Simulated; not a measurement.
# Heat capacity of GaP from its phonons

GaP in the cubic space group F4̄3m; a = 5.452 Å. The phonons behind the curve were computed with r²SCAN by density-functional perturbation theory on 4 × 4 × 4 wavevectors (a plane-wave cutoff of 500 eV and 8 × 8 × 8 k-points), at the computed lattice constants.

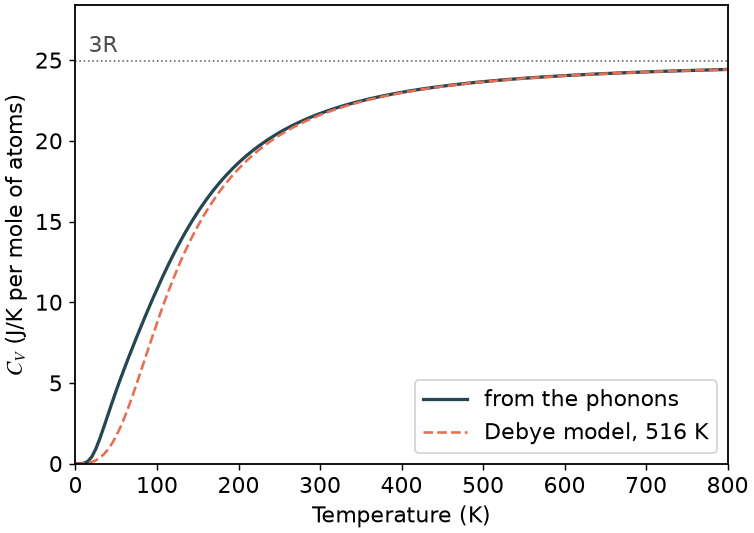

At 300 K the heat capacity is 21.7 J/K per mole of atoms, 87 % of the classical 3R = 24.9. Half of 3R is reached at 115 K and 90 % at 348 K. The highest phonon frequency is 397 cm⁻¹, which corresponds to 571 K: far below that temperature the stiffest modes are hardly excited. The dashed line is a Debye model with 516 K, taken from the second moment of the spectrum. It departs most near 65 K, where it is 3.1 J/K lower than the sum over the computed modes. All of this is harmonic, at constant volume.

Cost of the run (DFPT phonons, r2SCAN, GaP, 2 atoms, k-mesh 8×8×8, cutoff 500 eV, q-mesh 4×4×4): 8.7 min of wall time on 4 threads of AMD EPYC 7R43 (Zen 3), shared host.
